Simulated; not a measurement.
# Infrared lines of KZnF₃

KZnF₃, cubic, space group Pm3̄m (No. 221), with a = 4.128 Å. The modes were computed with PBE by linear response (a plane-wave cutoff of 420 eV and 6 × 6 × 6 k-points), at the computed lattice constants. Each line is drawn with a width of 8 cm⁻¹, chosen for the plot; the lines are those of transverse modes, and the longitudinal ones of polar modes lie higher.

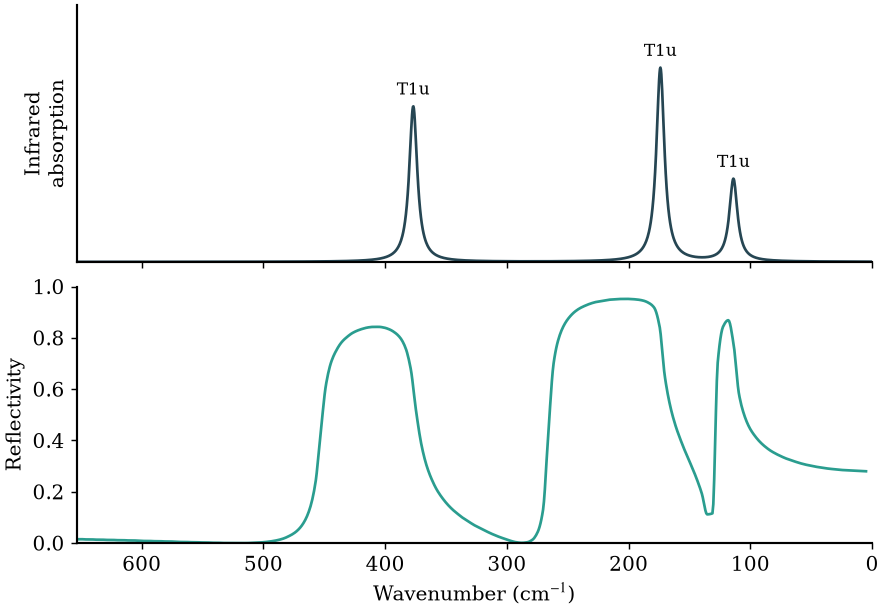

The primitive cell has five atoms, so there are 12 optical modes at the zone centre; they fall on four frequencies. In the infrared spectrum the T1u mode at 173.9 cm⁻¹ is the strongest. The vibrations raise the dielectric constant from 2.37 (electrons alone) to 10.56. More than 80 % of the light is reflected from about 115 to 125 cm⁻¹, from about 175 to 255 cm⁻¹ and from about 390 to 430 cm⁻¹: reststrahlen bands. The reflectivity treats each mode as an oscillator whose damping is assumed to be 2 % of its frequency.

| frequency (cm⁻¹) | modes | symmetry | infrared (strongest = 100) |
| --- | --- | --- | --- |
| 113.9 | 3 | T1u | 42 |
| 143.8 | 3 | T2u | 0 |
| 173.9 | 3 | T1u | 100 |
| 376.9 | 3 | T1u | 80 |

Measured cost: 76 s on 4 threads of Intel Xeon at 2.50GHz (Skylake/Cascade Lake), shared host (DFPT phonons, PBE, KZnF3, 5 atoms, k-mesh 6×6×6, cutoff 420 eV).
